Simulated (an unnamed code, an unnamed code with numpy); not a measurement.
# Band extrema and thermoelectric coefficients of BaS, part 2 of 2

How do electrons and holes move in BaS? Find the band edges, their curvature and the transport coefficients against doping.

unnamed code; DFT PBE, scalar-relativistic, plane waves, PseudoDojo norm-conserving pseudopotentials.

So far, gap on the ground-state mesh (eV): step 2 (a first look on a coarse mesh) 2.21; step 3 (relaxing the structure) 2.23; step 5 (bands over the whole zone) 2.23. The relaxed cell has a = 6.426 Å (conventional setting).

**6. Effective masses**

Central differences along 13 directions give the curvature at each extremum. Two step lengths are used, which the caption names.

The input, input.yaml:

```yaml
crystal:
  lattice:
    - [0.0, 3.2130399784, 3.2130399784]
    - [3.2130399784, 0.0, 3.2130399784]
    - [3.2130399784, 3.2130399784, 0.0]
  atoms:
    - { symbol: Ba, position: [0.0, 0.0, 0.0] }
    - { symbol: S, position: [0.5, 0.5, 0.5] }
kpoints:
  mp_grid: { grid: [8, 8, 8] }
hamiltonian:
  xc: pbe
  pseudopotentials: { kind: nc, accuracy: standard }
scf:
  occupations: { method: gaussian, width: 0.01 }
  n_extra_bands: 8
output:
  eigenvalues: true
  eigenstates:
    kpoints:
      - [0.0, -0.5, -0.5]
      - [0.0, -0.49590903, -0.49590903]
      - [0.00409097, -0.5, -0.49590903]
      - [0.00409097, -0.49590903, -0.5]
      - [0.002892752, -0.497107248, -0.494214495]
      - [-0.002892752, -0.497107248, -0.5]
      - [0.002892752, -0.494214495, -0.497107248]
      - [-0.002892752, -0.5, -0.497107248]
      [... 151 more points cut here ...]
checkpoint:
  read: start.run
  write: ck
  compress: false
  write_wavefunctions: false
  write_every: 100000
```

On the command line:

```
$ dft run input.yaml --threads 4 --pin off --max-ram 9216MiB --backend cpu --events-out ev --progress --plain --runs-dir out
```

Numbers of over 12 decimals in the logs are rounded to 6 here.

Output:

```text
[...]
Crystal: 2 atoms, lattice volume = 66.340 Å³
Basis set: ecut = 770 eV, 3215 PW (Γ)
Bands: 16, of which v1, the nominal top of the filled ones, is band 8 counted from 1 (7 counted from 0)
Symmetry: 48 space group operations
[...]
k-points: 29 of 512
[...]
SCF iter   3: F=-1065.561140 eV  HF=-1065.561140 eV  |F-HF|=1.99e-8  |Δ(HF+E_count)|=   3.52e-8  Δρ=4.55e-6  dr2=2.40e-8  ethr=4.82e-10  ⟨swp⟩=1.3  Hψ=1136  notcnv=0
SCF 1 converged in 3 iterations: F = -1065.561140 eV  dr2 = 2.40e-8
[...]
SCF converged after 3 iterations
Free energy (F): -1065.561140 eV
[...]
Internal energy: -1065.561140 eV  (E = F + TS)
E sigma→0 (E₀):  -1065.561140 eV
Fermi energy:    6.787151 eV
[...]
--- Band table (eV; the first three rows and the last of 29) ---
  k-point 0: bands = [... 4 lower, -4.5970, 5.6699, 5.6699, 5.6699, 9.2641, 9.6327, 9.6327, 9.6327, ... 4 higher]
  k-point 1: bands = [... 4 lower, -4.3066, 5.2888, 5.4846, 5.4846, 9.5896, 9.8488, 9.8488, 9.8634, ... 4 higher]
  k-point 2: bands = [... 4 lower, -3.8698, 4.5939, 5.1104, 5.1104, 9.7816, 10.4568, 10.4568, 11.0250, ... 4 higher]
  k-point 28: bands = [... 4 lower, -4.0045, 4.6379, 5.2324, 5.2324, 9.9530, 9.9530, 11.9455, 12.5114, ... 4 higher]
```

Wall time 17 s (4 threads of Intel Xeon at 2.50GHz (Skylake/Cascade Lake), shared host); peak memory 0.51 GiB; 62 s of CPU time.

This step gave:

| Quantity | Value |
| --- | --- |
| gap | 2.235 eV |
| least direct gap at the extrema | 2.351 eV |

Principal masses from central differences at 0.008 and 0.03 1/Å; none where several bands meet, where no mass tensor could be fitted or where the gap at the point is too small for a parabola. Band extrema:

| band | point | k1 | k2 | k3 | valleys in the zone | degeneracy | E - E_VBM (eV) | direct gap there (eV) | m1 (m_e) | m2 (m_e) | m3 (m_e) | DOS mass of one valley (m_e) | conductivity mass (m_e) | non-parabolicity (1/eV) |
| --- | --- | --- | --- | --- | --- | --- | --- | --- | --- | --- | --- | --- | --- | --- |
| conduction | X | 0 | -0.5 | -0.5 | 3 | 1 | 2.235 | 2.351 | 0.339 | 0.339 | 1.3 | 0.531 | 0.45 | - |
| valence | Γ | 0 | 0 | 0 | 1 | 3 | 0 | 3.594 | - | - | - | - | - | - |
| valence | X | 0 | -0.5 | -0.5 | 3 | 2 | -0.1168 | 2.351 | - | - | - | - | - | - |

Cartesian directions of the cell. Directional masses, by row:

| band | point | branch from the edge | offset from the edge (eV) | m along 100 (m_e) | m along 010 (m_e) | m along 001 (m_e) | m along 110 (m_e) | m along 101 (m_e) | m along 011 (m_e) | m along 111 (m_e) |
| --- | --- | --- | --- | --- | --- | --- | --- | --- | --- | --- |
| conduction | X | 1 | 0 | 1.3 | 0.339 | 0.339 | 0.538 | 0.538 | 0.339 | 0.45 |
| valence | Γ | 1 | 0 | 2.72 | 2.72 | 2.72 | 2.71 | 2.71 | 2.71 | 0.823 |
| valence | Γ | 2 | 0 | 2.72 | 2.72 | 2.72 | 0.609 | 0.609 | 0.609 | 0.823 |
| valence | Γ | 3 | 0 | 0.23 | 0.23 | 0.23 | 0.325 | 0.325 | 0.325 | 0.377 |
| valence | X | 1 | 0 | 8.19 | 1.11 | 1.11 | 1.96 | 1.96 | 0.782 | 1.12 |
| valence | X | 2 | 0 | 8.19 | 0.343 | 0.343 | 0.66 | 0.66 | 0.394 | 0.577 |

The band alignment (eV, zero at the valence-band maximum):

|  | energy (eV) |
| --- | --- |
| conduction X | 2.23 |
| valence Γ | 0.00 |
| valence Γ | 0.00 |
| valence Γ | 0.00 |
| valence X | -0.12 |
| valence X | -0.12 |

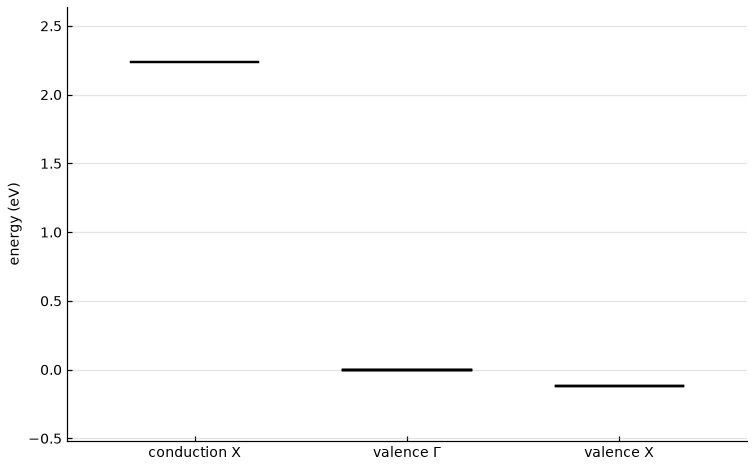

Band alignment.

The refined gap is 2.235 eV, within a few meV of the value on the ground-state mesh. The valence top is threefold here, which spin–orbit coupling would split.

**7. Boltzmann transport at constant relaxation time**

Boltzmann transport with one relaxation time: doping only moves the chemical potential, and τ drops out of the Seebeck and Hall coefficients.

This step: DFT PBE, scalar-relativistic, plane waves, PseudoDojo norm-conserving pseudopotentials (unnamed code with numpy post-processing).

Numbers from this step:

```yaml
hole_density_of_states_mass_at_300_k: 2.65 m_e, all valleys
electron_density_of_states_mass_at_300_k: 1.12 m_e, all valleys; rough where light
gap_used: 2.235 eV
```

Rigid bands, constant relaxation time; rows that the mesh does not resolve are left out; x, y and z agree. Transport, by row, the first 40 of 48 rows:

| T (K) | doping (cm^-3, + holes) | mu - E_VBM (eV) | S x (uV/K) | sigma/tau x (1/(Ω m s)) | kappa_e/tau x (W/(m K s)) | S² sigma/tau x (W/(m K² s)) | R_H, B along z (cm³/C) | Lorenz number (1e-8 V²/K²) | conductivity mass (m_e) | minority/majority carriers | mean S with tau ~ 1/DOS (uV/K) |
| --- | --- | --- | --- | --- | --- | --- | --- | --- | --- | --- | --- |
| 300 | -1.00e21 | 2.548 | -34.6 | 5.58e19 | 4.02e14 | 6.69e10 | -0.00561 | 2.4 | 0.505 | 1.70e-44 | -20.2 |
| 300 | -3.00e20 | 2.375 | -71.5 | 1.79e19 | 1.20e14 | 9.16e10 | -0.0187 | 2.23 | 0.472 | 4.50e-41 | -48.3 |
| 300 | -1.00e20 | 2.295 | -133.3 | 6.09e18 | 3.73e13 | 1.08e11 | -0.0557 | 2.04 | 0.463 | 3.00e-39 | -99.3 |
| 300 | -3.00e19 | 2.244 | -221.5 | 1.84e18 | 1.06e13 | 9.02e10 | -0.186 | 1.92 | 0.46 | 7.30e-38 | -178.7 |
| 300 | -1.00e19 | 2.209 | -311.2 | 6.14e17 | 3.45e12 | 5.94e10 | -0.558 | 1.87 | 0.459 | 8.30e-37 | -265 |
| 300 | -3.00e18 | 2.176 | -413.1 | 1.84e17 | 1.02e12 | 3.14e10 | -1.86 | 1.85 | 0.459 | 1.00e-35 | -365.6 |
| 300 | -1.00e18 | 2.147 | -507.3 | 6.14e16 | 3.41e11 | 1.58e10 | -5.58 | 1.85 | 0.459 | 9.20e-35 | -459.4 |
| 300 | -1.00e17 | 2.087 | -705.4 | 6.14e15 | 3.40e10 | 3.06e9 | -55.8 | 1.85 | 0.459 | 9.30e-33 | -657.4 |
| 300 | 1.00e17 | 0.1806 | 860.4 | 3.08e15 | 2.20e10 | 2.28e9 | 50.6 | 2.38 | 0.915 | 9.30e-33 | 763.4 |
| 300 | 1.00e18 | 0.1211 | 662.1 | 3.08e16 | 2.20e11 | 1.35e10 | 5.06 | 2.38 | 0.915 | 9.30e-35 | 565.2 |
| 300 | 3.00e18 | 0.0925 | 567.7 | 9.24e16 | 6.59e11 | 2.98e10 | 1.68 | 2.38 | 0.915 | 1.00e-35 | 471 |
| 300 | 1.00e19 | 0.061 | 464.7 | 3.08e17 | 2.20e12 | 6.65e10 | 0.504 | 2.38 | 0.915 | 9.10e-37 | 368.8 |
| 300 | 3.00e19 | 0.0314 | 372.3 | 9.22e17 | 6.59e12 | 1.28e11 | 0.166 | 2.38 | 0.917 | 9.70e-38 | 278.3 |
| 300 | 1.00e20 | -0.0035 | 275.7 | 3.06e18 | 2.20e13 | 2.32e11 | 0.0484 | 2.4 | 0.921 | 7.50e-39 | 186.7 |
| 300 | 3.00e20 | -0.0416 | 197.5 | 9.07e18 | 6.64e13 | 3.54e11 | 0.0151 | 2.44 | 0.932 | 5.70e-40 | 113.8 |
| 300 | 1.00e21 | -0.097 | 135.2 | 2.90e19 | 2.12e14 | 5.31e11 | 0.00413 | 2.44 | 0.97 | 2.00e-41 | 46.5 |
| 600 | -1.00e21 | 2.541 | -67.6 | 5.57e19 | 7.65e14 | 2.55e11 | -0.00562 | 2.29 | 0.506 | 2.20e-22 | -42.2 |
| 600 | -3.00e20 | 2.36 | -129.2 | 1.76e19 | 2.18e14 | 2.94e11 | -0.0187 | 2.06 | 0.48 | 2.50e-20 | -93.6 |
| 600 | -1.00e20 | 2.264 | -208.3 | 5.97e18 | 6.87e13 | 2.59e11 | -0.056 | 1.92 | 0.472 | 4.80e-19 | -166.7 |
| 600 | -3.00e19 | 2.187 | -306 | 1.80e18 | 2.01e13 | 1.69e11 | -0.186 | 1.86 | 0.469 | 7.00e-18 | -261 |
| 600 | -1.00e19 | 2.126 | -398.9 | 6.02e17 | 6.63e12 | 9.57e10 | -0.559 | 1.84 | 0.468 | 6.80e-17 | -352.6 |
| 600 | -3.00e18 | 2.062 | -502 | 1.81e17 | 1.98e12 | 4.55e10 | -1.86 | 1.83 | 0.468 | 7.80e-16 | -455.3 |
| 600 | -1.00e18 | 2.005 | -596.5 | 6.02e16 | 6.60e11 | 2.14e10 | -5.59 | 1.83 | 0.468 | 7.10e-15 | -549.6 |
| 600 | -1.00e17 | 1.886 | -794.8 | 6.02e15 | 6.60e10 | 3.80e9 | -55.9 | 1.83 | 0.468 | 7.10e-13 | -747.9 |
| 600 | 1.00e17 | 0.4398 | 992.5 | 2.77e15 | 3.29e10 | 2.73e9 | 43.4 | 1.98 | 1.02 | 7.10e-13 | 888.1 |
| 600 | 1.00e18 | 0.3207 | 794.1 | 2.77e16 | 3.29e11 | 1.75e10 | 4.34 | 1.98 | 1.02 | 7.10e-15 | 689.7 |
| 600 | 3.00e18 | 0.2639 | 699.5 | 8.31e16 | 9.88e11 | 4.07e10 | 1.45 | 1.98 | 1.02 | 7.90e-16 | 595.1 |
| 600 | 1.00e19 | 0.2015 | 595.9 | 2.77e17 | 3.29e12 | 9.84e10 | 0.434 | 1.98 | 1.02 | 7.10e-17 | 491.7 |
| 600 | 3.00e19 | 0.1442 | 501.8 | 8.30e17 | 9.84e12 | 2.09e11 | 0.144 | 1.98 | 1.02 | 7.80e-18 | 397.9 |
| 600 | 1.00e20 | 0.0804 | 399.8 | 2.76e18 | 3.25e13 | 4.41e11 | 0.043 | 1.97 | 1.02 | 6.80e-19 | 297.3 |
| 600 | 3.00e20 | 0.0194 | 309.6 | 8.20e18 | 9.53e13 | 7.86e11 | 0.0141 | 1.94 | 1.03 | 7.00e-20 | 210.5 |
| 600 | 1.00e21 | -0.0556 | 217.9 | 2.66e19 | 2.96e14 | 1.26e12 | 0.00409 | 1.86 | 1.06 | 4.90e-21 | 129.4 |
| 900 | -1.00e21 | 2.529 | -97.4 | 5.54e19 | 1.08e15 | 5.26e11 | -0.00562 | 2.17 | 0.508 | 8.30e-15 | -64.6 |
| 900 | -3.00e20 | 2.333 | -172.8 | 1.73e19 | 3.09e14 | 5.16e11 | -0.0187 | 1.99 | 0.489 | 3.50e-13 | -131.2 |
| 900 | -1.00e20 | 2.216 | -257.8 | 5.85e18 | 9.97e13 | 3.89e11 | -0.0561 | 1.89 | 0.482 | 4.70e-12 | -212.5 |
| 900 | -3.00e19 | 2.111 | -358 | 1.76e18 | 2.95e13 | 2.26e11 | -0.187 | 1.86 | 0.479 | 6.10e-11 | -310.9 |
| 900 | -1.00e19 | 2.022 | -451.7 | 5.89e17 | 9.78e12 | 1.20e11 | -0.56 | 1.85 | 0.479 | 5.70e-10 | -404 |
| 900 | -3.00e18 | 1.928 | -555.1 | 1.77e17 | 2.93e12 | 5.44e10 | -1.87 | 1.84 | 0.478 | 6.50e-9 | -507.2 |
| 900 | -1.00e18 | 1.842 | -649.6 | 5.89e16 | 9.76e11 | 2.49e10 | -5.6 | 1.84 | 0.478 | 5.80e-8 | -601.7 |
| 900 | -1.00e17 | 1.663 | -848 | 5.89e15 | 9.77e10 | 4.24e9 | -56 | 1.84 | 0.478 | 5.90e-6 | -800 |

Mean of the diagonal. Seebeck coefficient against p-type doping:

| p-type doping (cm^-3) | 300 K (μV/K) | 600 K (μV/K) | 900 K (μV/K) |
| --- | --- | --- | --- |
| 1.0e17 | 860 | 992 | 1050 |
| 1.0e18 | 662 | 794 | 852 |
| 3.0e18 | 568 | 700 | 757 |
| 1.0e19 | 465 | 596 | 653 |
| 3.0e19 | 372 | 502 | 559 |
| 1.0e20 | 276 | 400 | 455 |
| 3.0e20 | 198 | 310 | 362 |
| 1.0e21 | 135 | 218 | 262 |

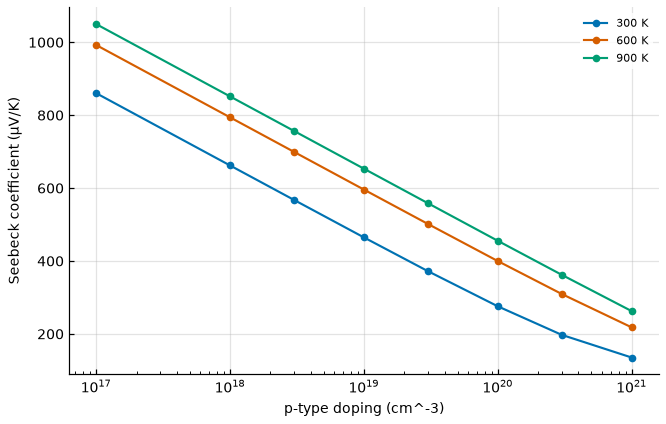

Seebeck coefficient, plotted against p-type doping.

The density of states has structure finer than the step of the table below, so its rows give means over 0.25 eV, whole bins alone (the curve runs from -1.5 to 3.72 eV). Peaks (eV: height): -1.220: 3.20, -0.480: 9.32.

Table of density of states by energy, zero at the valence-band maximum; means over each step:

| energy (eV) | density of states (states/eV/cell) |
| --- | --- |
| -1.25 | 2.79 |
| -1.00 | 3.11 |
| -0.75 | 5.53 |
| -0.50 | 6.36 |
| -0.25 | 3.68 |
| 0.00 | 0.325 |
| 0.25 | 0 |
| 0.50 | 0 |
| 0.75 | 0 |
| 1.00 | 0 |
| 1.25 | 0 |
| 1.50 | 0 |
| 1.75 | 0 |
| 2.00 | 0 |
| 2.25 | 0.0767 |
| 2.50 | 0.297 |
| 2.75 | 0.444 |
| 3.00 | 0.583 |
| 3.25 | 0.743 |
| 3.50 | 0.905 |

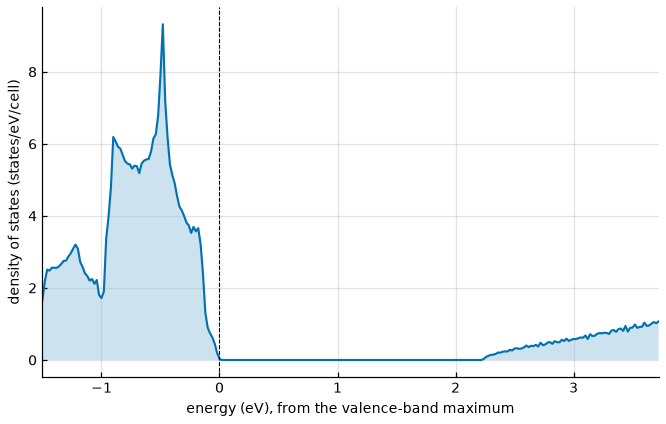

Density of states against energy.

Settings: bands on 14×14×14 points, 692 star functions (5 a point), sums on 90×90×90; no shift of the gap.

The thermal density-of-states mass of electrons, 1.1 mₑ, agrees with 1.1 mₑ from the curvature and the valley count.

**8. What came out**

- gap: 2.235 eV, indirect
- valence-band maximum: Γ
- conduction-band minimum: X
- electron masses (mₑ): 0.339, 0.339, 1.3
- electron valleys: 3
- hole masses along [100], from the top branch down (mₑ): 2.72, 2.72, 0.23
- hole masses along [111], from the top branch down (mₑ): 0.823, 0.823, 0.377
- Seebeck coefficient at 300 K, n-type 1e19 cm⁻³ (x, y, z): -311, -311, -311 µV/K
- Seebeck coefficient at 300 K, p-type 1e19 cm⁻³ (x, y, z): 465, 465, 465 µV/K

BaS has an indirect gap of 2.23 eV at this level, from Γ to X, with conductivity masses of 0.45 mₑ (from the curvature) for electrons and 0.92 mₑ (thermal average) for holes. The conduction valley is strongly anisotropic: its heaviest mass is 3.8 times its lightest. The valence top is 3-fold degenerate, so holes have several branches whose masses depend on direction. Spin–orbit coupling, left out here, would split a branch off, which lowers the hole density of states and the p-type Seebeck coefficient. At 1e20 cm⁻³ and 300 K the power factor over τ is larger for holes, by a factor of 2.1; equal relaxation times are assumed, which favours heavy bands. Between 1e17 and 1e18 cm⁻³ the Seebeck coefficient of holes falls by 198 µV/K, the (k/e) ln 10 = 198 µV/K a decade of a non-degenerate gas. At 300 K and 1e18 cm⁻³ the holes give a Lorenz number of 2.38e-8 V²/K², against 1.86e-8 for one parabolic band: non-parabolic or further bands raise it, and so does an edge that the interpolation resolves poorly, so the value is rough. Semilocal functionals usually give gaps that are too small, and light masses that are too light along with them. Spin–orbit coupling is left out, which can shift and split bands of the heavier elements.

[Launcher and loader lines and one remark on files are left out of these logs.]

[Logs are printed without paths, hosts, clocks, repeated set-up lines and the standing remarks that a program may print on its own settings, such as how far it seeks lower states.]

[Hosts, paths, dates, database ids (printed as entryN), source tags and the programs' standing remarks are cut or masked in the printed files.]
